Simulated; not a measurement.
# MgO (Fm-3m): H_i (bond centre, by O), q = +1, part 2 of 2

Wanted: the geometry of H_i (bond centre, by O) at charge +1 in MgO (Fm-3m), and the states that it brings. We take a cell of 54 host atoms with 1 H put in.

Plane-wave PAW DFT, r2SCAN; relaxation and single points of a defect supercell at fixed charge in a uniform background.

So far: Set-up; Relaxing the atoms, r2SCAN.

## (3) Single point

Level of this step: plane-wave PAW DFT, r2SCAN; single point of a charged defect supercell on the structure relaxed with r2SCAN; PAW set soft_1.

The relaxed structure is kept and the sampling changed to a 2×2×2 shifted mesh. This run also reports how far each state near the gap is spread.

The sampling is now a 2×2×2 shifted mesh.

The input, qp1.point/input.yaml:

```yaml
crystal:
  checkpoint: "../qp1.relax.run"
  host: checkpoint
total_charge: 1
basis:
  ecutwfc: 500
  xc_grid: 2
hamiltonian:
  xc: r2scan
  pseudopotentials: { kind: paw, paw: { folder: soft_1 } }
kpoints:
  mp_grid: { grid: [2, 2, 2], shift: [0.5, 0.5, 0.5] }
scf:
  occupations: { method: fermi_dirac, width: 0.01 }
  max_iter: 80
output:
  forces: true
  eigenvalues: true
  charged_corrections:
    epsilon: 3.24
    static_epsilon: 10.37
    defect_position: [0.416667, 0.583333, 0.583333]
  eigenstates: { localisation: true }
  populations: true
  band_densities: [{ bands: [v1, v1] }, { bands: [c1, c1] }]
  write_density: true
  write_potential: true
  volumetric_format: npy
  elf: true
checkpoint:
  read: "../qp1.relax.run"
  write: "../qp1.point.run"
  compress: false
  write_wavefunctions: false
  write_every: 100000
```

Command:

```sh
> dft run input.yaml --threads 4 --pin off --max-ram 7536MiB --backend cpu --events-out ev --progress --plain --runs-dir out
```

Numbers of over 12 decimals in the logs are rounded to 6 here.

Log:

```text
[...]
crystal.checkpoint: the structure is that of <dir>, a `relax` run, at its step 9: its result, under r2scan at a charge of 1 e; 55 atoms read, 0 with a starting moment; crystal.structure_sha256 for this input is
[...]
Crystal: 55 atoms, lattice volume = 502.776 Å³
Basis set: ecut = 500 eV, 12675 PW (Γ), exchange–correlation on 144×144×144 points (8 copies of the dense FFT grid, shifted against one another)
Bands: 271, of which v1, the nominal top of the filled ones, is band 216 counted from 1 (215 counted from 0)
Symmetry: 1 space group operations
[...]
k-points: 4 of 8 (time reversal used)
[...]
SCF iter   6: F=-67479.140965 eV  HF=-67479.140965 eV  |F-HF|=2.25e-8  |Δ(HF+E_count)|=   1.31e-7  Δρ=4.35e-6  dr2=4.90e-8  dr2_τ=8.12e-9  ethr=2.31e-11  ⟨swp⟩=8.5  Hψ=7095  notcnv=0
SCF 1 converged in 6 iterations: F = -67479.140965 eV  dr2 = 4.90e-8
[...]
SCF converged after 6 iterations
Free energy (F): -67479.140965 eV
[...]
Internal energy: -67479.140965 eV  (E = F + TS)
E sigma→0 (E₀):  -67479.140965 eV
Fermi energy:    10.682286 eV
[...]
--- Forces (eV/Å), atoms counted from 1 ---
  atom   1  Mg     0.00278660     0.00051766     0.00102046
  atom   2  O      0.00028684     0.00051772     0.00134406
  [... 9 atoms left out ...]
  atom  12  O      0.00368210     0.00251775    -0.00477353
  [... 3 atoms left out ...]
  atom  16  O      0.00363375    -0.00281951     0.00224918
  [... 11 atoms left out ...]
  atom  28  O     -0.03959796    -0.03813587    -0.04003966
  atom  29  Mg     0.00306657     0.00144986     0.01364956
  atom  30  O      0.01726541     0.01485433    -0.00395005
  [... 2 atoms left out ...]
  atom  33  Mg     0.00462459     0.01346397     0.00079612
  atom  34  O      0.01286610    -0.00367349     0.01261556
  atom  35  Mg    -0.01216838    -0.00587014    -0.00630722
  [... 15 atoms left out ...]
  atom  51  Mg    -0.00712006    -0.00864172    -0.00560104
  [... 3 atoms left out ...]
  atom  55  H      0.02514357     0.02788976     0.03426264
  max |Σ_I F_I| component: 2.81e-2 eV/Å
--- Charged-cell corrections in eV (Makov–Payne, q = +1.000 e, ε = 3.240 of the electrons, 10.370 with the ions) ---
[...]
E_corr1          = +0.807157  (monopole, q²α_M/2εL)
  F Makov-Payne    = n/a  (the rows are of the electrons' constant alone; dft place-levels tells what screens the charge)
[...]
--- Band table (eV) ---
[...]
[... further k-points left out ...]
--- Löwdin populations: 55 sites ---
  site symbol       q [e]
     0     Mg      8.4264
     1      O      7.4203
  [... 9 atoms left out ...]
    11      O      7.4201
  [... 3 atoms left out ...]
    15      O      7.4201
  [... 11 atoms left out ...]
    27      O      7.0610
    28     Mg      8.4274
    29      O      7.4008
  [... 2 atoms left out ...]
    32     Mg      8.4274
    33      O      7.4014
    34     Mg      8.4212
  [... 15 atoms left out ...]
    50     Mg      8.4213
  [... 3 atoms left out ...]
    54      H      0.7267
  spilling = 0.008496 (of n_electrons = 432.000000)
--- Band densities, each state counted as filled ---
  window                                       electrons  max residual (eV)  cut levels
  bands: [v1, v1]                               2.000000             2.8e-9           1
  bands: [c1, c1]                               2.000000             2.3e-4           0
```

Run time: 63 s. Hardware: 4 threads of Arm Neoverse V1, shared host; peak memory 3.4 GiB; 4.1 min of CPU time.

Reading the cycles: dr2 is the Hartree energy of the density residual (eV), the measure of convergence; HF is the Harris–Foulkes estimate of the energy, which meets the free energy F at convergence.

Under r2SCAN at a 2×2×2 shifted mesh the largest force component on this structure is 0.04 eV/Å.

From eigenstates.tsv, first k-point; energies on the run's zero. The participation number counts the atoms that a state is spread over, of 55; bands count from 0.

```
spin  band  energy (eV)  occupation  participation  largest share on  share
both   210        7.222        2.00           22.2                O2   0.08
both   211        7.268        2.00           26.0                O2   0.09
both   212        7.384        2.00           28.1               O54   0.06
both   213        7.384        2.00           28.0               O54   0.06
both   214        7.673        2.00           28.3               O52   0.05
both   215        7.673        2.00           28.3               O36   0.05
both   216       13.685        0.00           48.1               H55   0.05
both   217       15.399        0.00           13.9               H55   0.21
both   218       15.833        0.00           50.1               O28   0.04
both   219       16.497        0.00           50.8               O30   0.04
both   220       16.498        0.00           50.8               O46   0.03
```

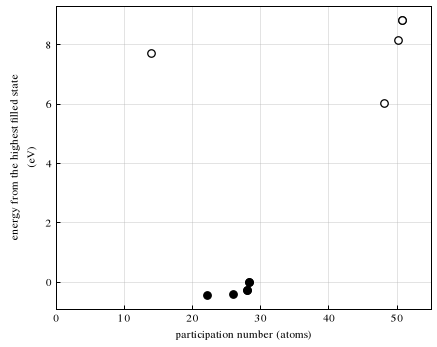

States next to the filling edge at the first k-point: energy against spread. Filled marks are occupied, open marks empty.

Under r2SCAN at the first k-point of a 2×2×2 shifted mesh, the highest filled state is spread over 28 of 55 atoms, and the lowest empty one, 6.01 eV above it, is spread over 48 of 55 atoms.

Löwdin populations of the atoms near the centre, and their excess over far atoms of the same element, which can also hold differences between inequivalent host sites (the log counts sites from 0):

| atom | distance from the centre (Å) | electrons | excess |
| --- | --- | --- | --- |
| H55 | 0.91 | 0.727 | - |
| O28 | 1.05 | 7.061 | -0.360 |
| Mg35 | 1.24 | 8.421 | -0.012 |
| O34 | 2.29 | 7.401 | -0.020 |
| O30 | 2.29 | 7.401 | -0.021 |
| O16 | 2.36 | 7.420 | -0.001 |
| O12 | 2.36 | 7.420 | -0.001 |
| Mg33 | 2.41 | 8.427 | -0.006 |

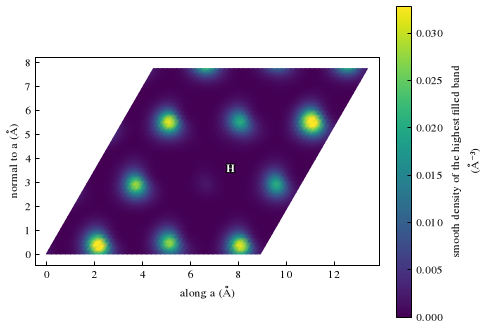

Smooth density of the highest filled band in the ac plane at fractional y = 0.583, through the centre, with atoms of H within 0.45 Å of it.

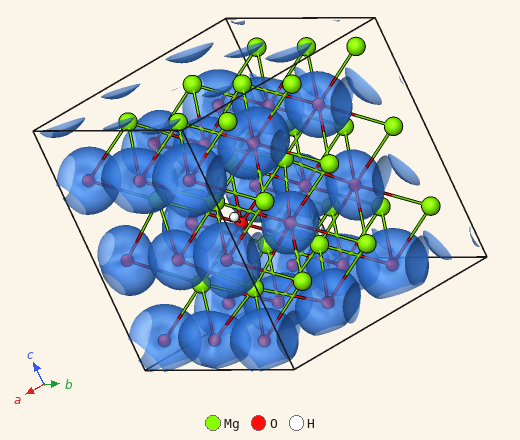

Surface of smooth density of the highest filled band = 0.0099 Å⁻³, which holds about 70 % of the integral of its size.

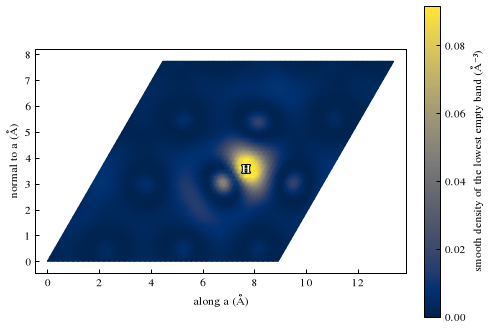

Smooth density of the lowest empty band in the ac plane at fractional y = 0.583, through the centre, with atoms of H within 0.45 Å of it.

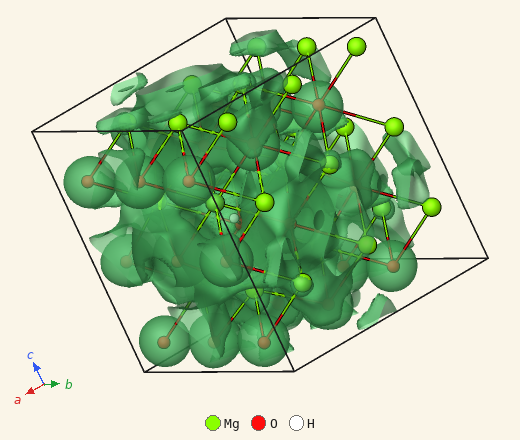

Surface of smooth density of the lowest empty band = 0.0031 Å⁻³, which holds about 70 % of the integral of its size.

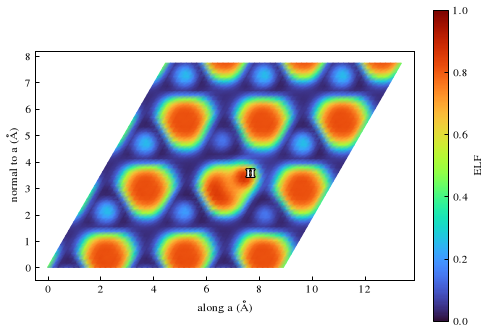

ELF in the ac plane at fractional y = 0.583, through the centre, with atoms of H within 0.45 Å of it. It is the smooth field of the valence electrons, not physical close to the nuclei.

From the caveats of place-levels on the r2SCAN run of this state at a 2×2×2 shifted mesh, each cut to its opening words:

- charge +1: it parts from the run at its places by a charge that spreads by about 1.8 Å along one vector (1.3 Å or more is wide), by its potential at epsilon 3.24, taken [...]
- charge +1: its alignment with the host at atomic sites is doubtful: the cell is too small to show whether the defect's potential has decayed: take a larger one
- charge +1: the far atoms show a dipole or second moment of the defect's charge, for which the correction takes or leaves out 0.232 eV: further moments aren't read, and [...]

## (4) Summary of results

- charge: +1
- total moment: none, the run has no spin polarisation
- energy gained in the first finished relaxation of this state as set up: 5.86 eV, from the start as set up
- largest displacement from the places given at the start: 0.91 Å
- neighbours of H55: O 0.97, Mg 1.92, Mg 1.92, Mg 1.93, O 2.20, O 2.20, O 2.21 Å
- highest filled state at the first k-point: spread over 28 of 55 atoms
- lowest empty state at the first k-point: 6.01 eV above it, spread over 48 of 55 atoms

What this shows: At charge +1 the cell relaxes by 5.86 eV from its start (a figure that depends in part on that start) in its first finished relaxation; after the last one (r2SCAN) atoms stand up to 0.91 Å from the places given at the start; at the first k-point the highest filled state is spread over 28 of 55 atoms and the lowest empty one lies 6.01 eV above it. place-levels (r2SCAN) holds charge +1 at 0 μB, and puts (+1/0) at 4.52 eV (no change of the lowest state) above the valence top, with a gap of 5.68 eV. The energy fell by 5.861 eV from the randomly displaced start; against the sites as typed, H55 ends farthest off, by 0.91 Å, once the mean shift is taken out. H55 ends 0.91 Å from where it was put, so the defect's name tells the start alone. Against a neutral run at the same places, place-levels reads the difference in charge as wide (1.77 Å where it is widest against the cell, wide from 1.26 Å); the carrier so read can be that of either run. Limits: the images are only 8.9 Å apart; r2SCAN makes the gap too small and tends to spread out bound carriers.

[Logs are printed without paths, hosts, clocks, repeated set-up lines and the standing remarks that a program may print on its own settings, such as how far it seeks lower states.]

[Hosts, paths, dates, database ids (printed as entryN), source tags and the programs' standing remarks are cut or masked in the printed files.]

[A defect's name tells the site on which it was built; relaxed atoms can leave that site.]

[For some hosts the program warned that the k-mesh of the response run may be too coarse for force constants and the static dielectric constant; such warnings are not shown here.]
